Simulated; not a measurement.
# Geometry relaxation of MoSi$_{2}$ (part 1 of 2)

- system: MoSi$_{2}$ (I4/mmm, 6 atoms in the cell)
- method: DFT, PBE, plane waves, PAW, no spin polarisation

The structure derives from an entry of the Crystallography Open Database. Figures and captions count atoms from 1; the log counts them from 0 in places.

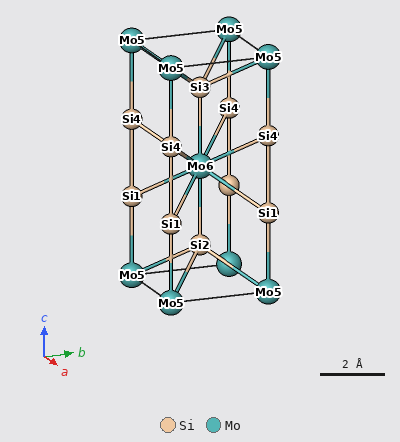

The starting structure (ball-and-stick view of the cell of the calculation, seen at an oblique angle; atoms are numbered from 1 in the order of the input).

**The input**
```yaml
crystal:
  lattice:
    - [3.3133527838, 0.0, 0.0]
    - [0.0, 3.3133527838, 0.0]
    - [0.0, 0.0, 7.731305651]
  atoms:
    - { symbol: Si, position: [0.0, 0.0, 0.3353717818] }
    - { symbol: Si, position: [0.5, 0.5, 0.1646282182] }
    - { symbol: Si, position: [0.5, 0.5, 0.8353717818] }
    - { symbol: Si, position: [0.0, 0.0, 0.6646282182] }
    - { symbol: Mo, position: [0.0, 0.0, 0.0] }
    - { symbol: Mo, position: [0.5, 0.5, 0.5] }
basis:
  ecutwfc: 420
kpoints:
  mp_grid: { grid: [12, 12, 6] }
hamiltonian:
  xc: pbe
scf:
  occupations: { method: gaussian, width: 0.1 }
  n_extra_bands: 16
output:
  forces: true
  eigenvalues: true
  stress: true
relax:
  adjacent_minimum: "off"
  f_tol: 0.008
  max_steps: 40
  cell: { stress_tol: 0.015, fix: [a, b, gamma] }
```

Hardware: 1 thread of Arm Neoverse V2, 112 GiB of memory available, shared host.

Launched with:
```bash
dft run input.yaml --threads 1 --pin off --max-ram 2560MiB --backend cpu --events-out ev --progress --plain --runs-dir out
```

**What the program printed**
```
scf.n_extra_bands = 16 over 22 filled bands (N_el = 44.0): the run solves 38 bands
Engine: dft, aarch64-unknown-linux-gnu
Pseudopotentials: kind: paw
Pseudopotential: Si, paw, valence charge 4, recommended cutoff 420 eV (normal), Si.paw
Pseudopotential: Mo, paw, valence charge 14, recommended cutoff 420 eV (normal), Mo.paw
Functional definition: PBE
  parameter kappa = 0.804
  parameter beta = 0.06672455060314922
  exchange = pbe_x(kappa = kappa, mu = beta*pi^2/3)
  correlation = pbe_c(beta = beta)
Crystal: 6 atoms, lattice volume = 84.877 Å³
Basis set: ecut = 420 eV, 1673 PW (Γ), exchange–correlation on 48×48×108 points (8 copies of the dense FFT grid, shifted against one another)
Bands: 38, of which v1, the nominal top of the filled ones, is band 22 counted from 1 (21 counted from 0)
Symmetry: 32 space group operations
Space group: I4/mmm (ITA 139), of the structure as read, at distance tolerance 4.4e-5 Å
k-points: 112 of 864
Non-local potential: Si, projectors of the file, l = 0: 2, l = 1: 2, l = 2: 2
Non-local potential: Mo, projectors of the file, l = 0: 3, l = 1: 2, l = 2: 2, l = 3: 1
PAW form: soft (Blöchl's): semilocal exchange-correlation on the pseudo side does not see the compensation charge
PAW one-centre angular grid: Si, 110 points (default); XC on 64 Gauss nodes
PAW one-centre angular grid: Mo, 590 points (default); XC on 64 Gauss nodes
Initial density: superposition of atomic densities (neutral atoms: chi_scale 0, normalization atom), corrected by the library's trained network
Initial wavefunctions: pseudopotential atomic-orbital guess
Functional: x = pbe(κ = 0.804, μ = 0.2195149727645171), c = pbe(β = 0.06672455060314922)
SCF iter   1: F=—  HF=-12458.042221 eV  |F-HF|=—  |Δ(HF+E_count)|=         —  Δρ=3.79e-3  dr2=9.78e-3  ethr=1.77e-3  ⟨swp⟩=5.3  Hψ=18911  notcnv=0  defer=227
preconditioner: auto → Resta (q_TF=auto, 2.445 Å⁻¹)  ε∞=5.9  [insulator: Δε(μ)=0.162 eV  Ē_g=9.665 eV  σ=0.100 eV  W_gap=0.52  n_scr=18 (ndim 8)  ℏωp=21.3 eV  f_vac=0.000  D(μ)=0.55/eV (n_scr^D=2)  ε∞_Penn≈5.9]
SCF iter   2: F=—  HF=-12458.041809 eV  |F-HF|=—  |Δ(HF+E_count)|=   4.11e-4  Δρ=2.06e-3  dr2=3.42e-3  ethr=2.22e-5  ⟨swp⟩=1.3  Hψ=5250  notcnv=0  defer=301
preconditioner: auto → Kerker (q_TF=auto, 2.445 Å⁻¹)  [metal: Δε(μ)=0.168 eV  Ē_g=9.664 eV  σ=0.100 eV  W_gap=0.49  n_scr=18 (ndim 8)  ℏωp=21.3 eV  f_vac=0.000  D(μ)=0.54/eV (n_scr^D=2)]
SCF iter   3: F=—  HF=-12458.041589 eV  |F-HF|=—  |Δ(HF+E_count)|=   2.21e-4  Δρ=4.12e-4  dr2=2.21e-4  ethr=7.78e-6  ⟨swp⟩=2.2  Hψ=4560  notcnv=0  defer=301
SCF iter   4: F=—  HF=-12458.041554 eV  |F-HF|=—  |Δ(HF+E_count)|=   3.49e-5  Δρ=1.51e-4  dr2=1.85e-5  ethr=5.03e-7  ⟨swp⟩=2.3  Hψ=4246  notcnv=0  defer=301
SCF iter   5: F=—  HF=-12458.041609 eV  |F-HF|=—  |Δ(HF+E_count)|=   5.48e-5  Δρ=1.91e-5  dr2=2.43e-7  ethr=4.21e-8  ⟨swp⟩=2.2  Hψ=4315  notcnv=0  defer=301
SCF iter   6: F=-12458.041609 eV  HF=-12458.041609 eV  |F-HF|=3.98e-10  |Δ(HF+E_count)|=   1.36e-8  Δρ=3.88e-6  dr2=8.93e-9  ethr=2.27e-10  ⟨swp⟩=9.6  Hψ=19489  notcnv=0
SCF 1 converged in 6 iterations: F = -12458.041609 eV  dr2 = 8.93e-9
  greatest PAW one-centre occupation: 0.998 electrons in one spin orbital (limit 2), on the Mo atom at site 5 (counted from 0), in its partial waves of l = 0
relax step   1: F+E_penalty+E_count = -12458.04160873 eV  Δ(F+E_penalty+E_count) = +0.000e0 eV  max|allowed force component| = 5.207e-3 eV/Å  Δτ_max = 0.0000 Å  P = -6.504 GPa  Ω = 84.877 Å³  fix = [a, b, gamma]  reactions: a -11.892, b -11.892 GPa  (6 SCF iters, dr2 threshold 1.00e-7 eV, accepted)
Crystal: 6 atoms, lattice volume = 85.781 Å³
Basis set: ecut = 420 eV, 1683 PW (Γ), exchange–correlation on 48×48×108 points (8 copies of the dense FFT grid, shifted against one another)
Initial density: handed on by an earlier stage of this run
Initial wavefunctions: those handed on with the density
iter 1 solved again at ethr=7.63e-6 eV; its pass at ethr=3.10e-3 eV (dr2=3.36e-3 eV) is discarded
SCF iter   1: F=—  HF=-12458.051642 eV  |F-HF|=—  |Δ(HF+E_count)|=         —  Δρ=1.62e-3  dr2=3.67e-3  ethr=7.63e-6  ⟨swp⟩=1.9  Hψ=20351  notcnv=0
preconditioner: auto → Kerker (q_TF=auto, 2.441 Å⁻¹)  [metal: Δε(μ)=0.027 eV  Ē_g=9.573 eV  σ=0.100 eV  W_gap=0.15  n_scr=18 (ndim 8)  ℏωp=21.2 eV  f_vac=0.000  D(μ)=0.55/eV (n_scr^D=2)]
SCF iter   2: F=—  HF=-12458.050944 eV  |F-HF|=—  |Δ(HF+E_count)|=   6.98e-4  Δρ=9.47e-4  dr2=1.38e-3  ethr=7.63e-6  ⟨swp⟩=1.0  Hψ=4256  notcnv=0
SCF iter   3: F=—  HF=-12458.050543 eV  |F-HF|=—  |Δ(HF+E_count)|=   4.01e-4  Δρ=1.15e-4  dr2=1.26e-5  ethr=3.13e-6  ⟨swp⟩=2.1  Hψ=6129  notcnv=0
SCF iter   4: F=—  HF=-12458.050619 eV  |F-HF|=—  |Δ(HF+E_count)|=   7.61e-5  Δρ=1.78e-5  dr2=2.40e-7  ethr=2.87e-8  ⟨swp⟩=2.4  Hψ=6627  notcnv=0
iter 5 did not close the SCF: its close was put off for the readings that it lacked (scf_convergence_deferred on its scf_iter line)
SCF iter   5: F=-12458.050619 eV  HF=-12458.050619 eV  |F-HF|=3.50e-9  |Δ(HF+E_count)|=   4.07e-8  Δρ=3.50e-6  dr2=9.98e-9  ethr=5.46e-10  ⟨swp⟩=1.1  Hψ=4348  notcnv=0
SCF iter   6: F=-12458.050619 eV  HF=-12458.050619 eV  |F-HF|=5.46e-11  |Δ(HF+E_count)|=   2.15e-9  Δρ=5.65e-7  dr2=2.07e-10  ethr=2.27e-11  ⟨swp⟩=1.5  Hψ=10913  notcnv=0
the search or the solves at the SCF's close seem to have found levels that the self-consistency loop had missed (the run counts 2). By its estimate they hold under 1e-12 electrons; where the run keeps them, the occupations were computed again with them
SCF 2 converged in 6 iterations: F = -12458.050619 eV  dr2 = 2.07e-10
relax step   2: F+E_penalty+E_count = -12458.05061863 eV  Δ(F+E_penalty+E_count) = -9.010e-3 eV  max|allowed force component| = 9.512e-3 eV/Å  Δτ_max = 0.0014 Å  P = -8.656 GPa  Ω = 85.781 Å³  energy of the carried Pulay correction = -1.933e-4 eV  fix = [a, b, gamma]  reactions: a -12.511, b -12.511 GPa  (6 SCF iters, dr2 threshold 6.00e-7 eV, accepted)
Crystal: 6 atoms, lattice volume = 85.619 Å³
iter 1 solved again at ethr=1.82e-7 eV; its pass at ethr=3.10e-3 eV (dr2=8.01e-5 eV) is discarded
SCF iter   1: F=—  HF=-12458.051109 eV  |F-HF|=—  |Δ(HF+E_count)|=         —  Δρ=2.82e-4  dr2=1.04e-4  ethr=1.82e-7  ⟨swp⟩=2.0  Hψ=15846  notcnv=0
preconditioner: auto → Kerker (q_TF=auto, 2.442 Å⁻¹)  [metal: Δε(μ)=0.168 eV  Ē_g=9.590 eV  σ=0.100 eV  W_gap=0.50  n_scr=18 (ndim 8)  ℏωp=21.2 eV  f_vac=0.000  D(μ)=0.55/eV (n_scr^D=2)]
SCF iter   2: F=—  HF=-12458.051164 eV  |F-HF|=—  |Δ(HF+E_count)|=   5.43e-5  Δρ=1.60e-4  dr2=3.67e-5  ethr=1.82e-7  ⟨swp⟩=1.0  Hψ=4256  notcnv=0
SCF iter   3: F=—  HF=-12458.051152 eV  |F-HF|=—  |Δ(HF+E_count)|=   1.11e-5  Δρ=2.20e-5  dr2=7.49e-7  ethr=8.33e-8  ⟨swp⟩=2.0  Hψ=5485  notcnv=0
iter 4 did not close the SCF: its close was put off for the readings that it lacked (scf_convergence_deferred on its scf_iter line)
SCF iter   4: F=-12458.051152 eV  HF=-12458.051152 eV  |F-HF|=4.29e-9  |Δ(HF+E_count)|=   1.97e-7  Δρ=4.63e-6  dr2=1.34e-8  ethr=1.70e-9  ⟨swp⟩=2.3  Hψ=5850  notcnv=0
iter 5 did not close the SCF: its close was put off for the readings that it lacked (scf_convergence_deferred on its scf_iter line)
SCF iter   5: F=-12458.051152 eV  HF=-12458.051152 eV  |F-HF|=2.58e-10  |Δ(HF+E_count)|=   2.87e-9  Δρ=9.91e-7  dr2=7.63e-10  ethr=3.05e-11  ⟨swp⟩=2.2  Hψ=6496  notcnv=0
SCF iter   6: F=-12458.051152 eV  HF=-12458.051152 eV  |F-HF|=9.09e-12  |Δ(HF+E_count)|=  1.51e-10  Δρ=1.51e-7  dr2=1.45e-11  ethr=1.73e-12  ⟨swp⟩=1.4  Hψ=11113  notcnv=0
SCF 3 converged in 6 iterations: F = -12458.051152 eV  dr2 = 1.45e-11
relax step   3: F+E_penalty+E_count = -12458.05115227 eV  Δ(F+E_penalty+E_count) = -5.336e-4 eV  max|allowed force component| = 2.450e-3 eV/Å  Δτ_max = 0.0001 Å  P = -8.280 GPa  Ω = 85.619 Å³  energy of the carried Pulay correction = -1.588e-4 eV  fix = [a, b, gamma]  reactions: a -12.401, b -12.401 GPa  (6 SCF iters, dr2 threshold 6.00e-7 eV, accepted)
Crystal: 6 atoms, lattice volume = 85.612 Å³
iter 1 solved again at ethr=2.12e-10 eV; its pass at ethr=3.10e-3 eV (dr2=9.34e-8 eV) is discarded
SCF iter   1: F=—  HF=-12458.051081 eV  |F-HF|=—  |Δ(HF+E_count)|=         —  Δρ=1.17e-5  dr2=1.23e-7  ethr=2.12e-10  ⟨swp⟩=2.0  Hψ=15844  notcnv=0
preconditioner: auto → Kerker (q_TF=auto, 2.442 Å⁻¹)  [metal: Δε(μ)=0.019 eV  Ē_g=9.591 eV  σ=0.100 eV  W_gap=0.10  n_scr=18 (ndim 8)  ℏωp=21.2 eV  f_vac=0.000  D(μ)=0.55/eV (n_scr^D=2)]
SCF iter   2: F=—  HF=-12458.051155 eV  |F-HF|=—  |Δ(HF+E_count)|=   7.43e-5  Δρ=6.81e-6  dr2=3.60e-8  ethr=2.12e-10  ⟨swp⟩=2.0  Hψ=5789  notcnv=0
iter 3 did not close the SCF: its close was put off for the readings that it lacked (scf_convergence_deferred on its scf_iter line)
SCF iter   3: F=-12458.051155 eV  HF=-12458.051155 eV  |F-HF|=1.51e-9  |Δ(HF+E_count)|=   1.03e-8  Δρ=1.40e-6  dr2=2.34e-9  ethr=8.18e-11  ⟨swp⟩=2.0  Hψ=5966  notcnv=0
iter 4 did not close the SCF: its close was put off for the readings that it lacked (scf_convergence_deferred on its scf_iter line)
SCF iter   4: F=-12458.051155 eV  HF=-12458.051155 eV  |F-HF|=1.27e-10  |Δ(HF+E_count)|=  4.33e-10  Δρ=6.07e-7  dr2=2.88e-10  ethr=5.33e-12  ⟨swp⟩=1.0  Hψ=4256  notcnv=0
iter 5 did not close the SCF: its close was put off for the readings that it lacked (scf_convergence_deferred on its scf_iter line)
SCF iter   5: F=-12458.051155 eV  HF=-12458.051155 eV  |F-HF|=1.27e-11  |Δ(HF+E_count)|=    0.00e0  Δρ=1.61e-7  dr2=2.30e-11  ethr=1.00e-12  ⟨swp⟩=1.0  Hψ=4256  notcnv=0
SCF iter   6: F=-12458.051155 eV  HF=-12458.051155 eV  |F-HF|=0.00e0  |Δ(HF+E_count)|=  3.64e-12  Δρ=3.16e-8  dr2=7.97e-13  ethr=1.00e-12  ⟨swp⟩=1.3  Hψ=9022  notcnv=0
SCF 4 converged in 6 iterations: F = -12458.051155 eV  dr2 = 7.97e-13
relax step   4: F+E_penalty+E_count = -12458.05115489 eV  Δ(F+E_penalty+E_count) = -2.615e-6 eV  max|allowed force component| = 6.893e-4 eV/Å  Δτ_max = 0.0001 Å  P = -8.263 GPa  Ω = 85.612 Å³  energy of the carried Pulay correction = -1.574e-4 eV  fix = [a, b, gamma]  reactions: a -12.395, b -12.395 GPa  (6 SCF iters, dr2 threshold 3.53e-9 eV, accepted)
Initial wavefunctions: pseudopotential atomic-orbital guess (no wavefunctions were taken with the density)
iter 1 solved again at ethr=1.32e-7 eV; its pass at ethr=3.10e-3 eV (dr2=5.82e-5 eV) is discarded
SCF iter   1: F=—  HF=-12458.051240 eV  |F-HF|=—  |Δ(HF+E_count)|=         —  Δρ=5.73e-5  dr2=8.71e-8  ethr=1.32e-7  ⟨swp⟩=3.2  Hψ=29241  notcnv=0
SCF iter   2: F=—  HF=-12458.051320 eV  |F-HF|=—  |Δ(HF+E_count)|=   8.00e-5  Δρ=2.90e-5  dr2=2.04e-8  ethr=1.98e-10  ⟨swp⟩=2.0  Hψ=6515  notcnv=0
SCF iter   3: F=—  HF=-12458.051321 eV  |F-HF|=—  |Δ(HF+E_count)|=   1.29e-6  Δρ=3.00e-6  dr2=2.85e-10  ethr=4.63e-11  ⟨swp⟩=1.0  Hψ=4264  notcnv=0
SCF iter   4: F=—  HF=-12458.051321 eV  |F-HF|=—  |Δ(HF+E_count)|=   1.34e-8  Δρ=2.42e-7  dr2=3.03e-11  ethr=1.00e-12  ⟨swp⟩=1.0  Hψ=4334  notcnv=0
iter 5 did not close the SCF: its close was put off for the readings that it lacked (scf_convergence_deferred on its scf_iter line)
SCF iter   5: F=-12458.051321 eV  HF=-12458.051321 eV  |F-HF|=0.00e0  |Δ(HF+E_count)|=  9.09e-12  Δρ=5.26e-8  dr2=2.20e-12  ethr=1.00e-12  ⟨swp⟩=1.0  Hψ=4245  notcnv=0
iter 6 did not close the SCF: its close was put off for the readings that it lacked (scf_convergence_deferred on its scf_iter line)
SCF iter   6: F=-12458.051321 eV  HF=-12458.051321 eV  |F-HF|=1.82e-12  |Δ(HF+E_count)|=    0.00e0  Δρ=1.67e-8  dr2=2.82e-13  ethr=1.00e-12  ⟨swp⟩=1.0  Hψ=4245  notcnv=0
iter 7 did not close the SCF: its close was put off for the readings that it lacked (scf_convergence_deferred on its scf_iter line)
SCF iter   7: F=-12458.051321 eV  HF=-12458.051321 eV  |F-HF|=1.82e-12  |Δ(HF+E_count)|=    0.00e0  Δρ=7.15e-9  dr2=4.14e-14  ethr=1.00e-12  ⟨swp⟩=1.0  Hψ=4245  notcnv=0
iter 8 did not close the SCF: its close was put off for the readings that it lacked (scf_convergence_deferred on its scf_iter line)
SCF iter   8: F=-12458.051321 eV  HF=-12458.051321 eV  |F-HF|=3.64e-12  |Δ(HF+E_count)|=  1.82e-12  Δρ=1.78e-9  dr2=2.23e-15  ethr=1.00e-12  ⟨swp⟩=1.0  Hψ=4245  notcnv=0
SCF iter   9: F=-12458.051321 eV  HF=-12458.051321 eV  |F-HF|=0.00e0  |Δ(HF+E_count)|=    0.00e0  Δρ=1.49e-10  dr2=2.22e-17  ethr=1.00e-12  ⟨swp⟩=2.3  Hψ=10253  notcnv=0
SCF 5 converged in 9 iterations: F = -12458.051321 eV  dr2 = 2.22e-17
relax step   5: F+E_penalty+E_count = -12458.05132108 eV  Δ(F+E_penalty+E_count) = -1.662e-4 eV  max|allowed force component| = 6.552e-4 eV/Å  Δτ_max = 0.0000 Å  P = -8.262 GPa  Ω = 85.612 Å³  fix = [a, b, gamma]  reactions: a -12.395, b -12.395 GPa  stress off target by 4.13e-3 GPa on what of the cell is left free  SCF on the basis re-selected at this cell (its energy is not comparable with the rows above)  (9 SCF iters)
```

The run behind this (6 atoms in its input) took 82 s (wall time) on one thread of Arm Neoverse V2. The machine was shared, and the program was a development build.
